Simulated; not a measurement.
# MoS₂: electron bands, by element

Three layers of MoS₂; a = 3.151 Å in the plane. Computed with PBE and spin–orbit coupling (a plane-wave cutoff of 420 eV and 12 × 12 × 1 k-points). The size of the dots shows how much of each state lies on each element, as shares of the weight projected on atoms.

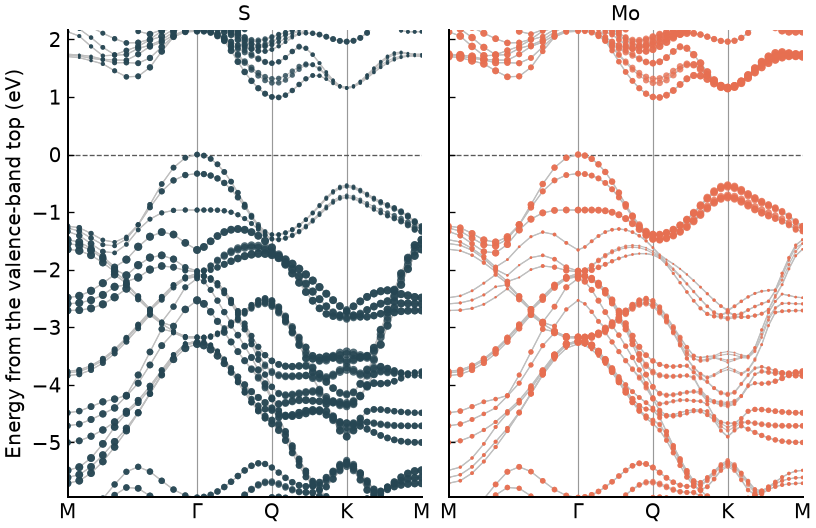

At the valence-band top, at Γ, 55 % of the weight lies on Mo and 45 % on S. At the conduction-band bottom, between Q and K (about 9 % of the way from Q), 58 % of the weight lies on Mo and 42 % on S. Along this path the valence-band top lies at Γ and the conduction-band bottom between Q and K (about 9 % of the way from Q). The gap between them is 0.99 eV and indirect; the smallest vertical gap is 1.68 eV, at K. PBE as a rule gives too small a gap, so the measured one is probably larger.

Run time: 56 s on 4 threads of AMD EPYC 9B45 (Zen 5), shared host (SCF and bands, PBE+D3(BJ), spin-orbit, MoS2, 9 atoms, k-mesh 12×12×1, cutoff 420 eV).
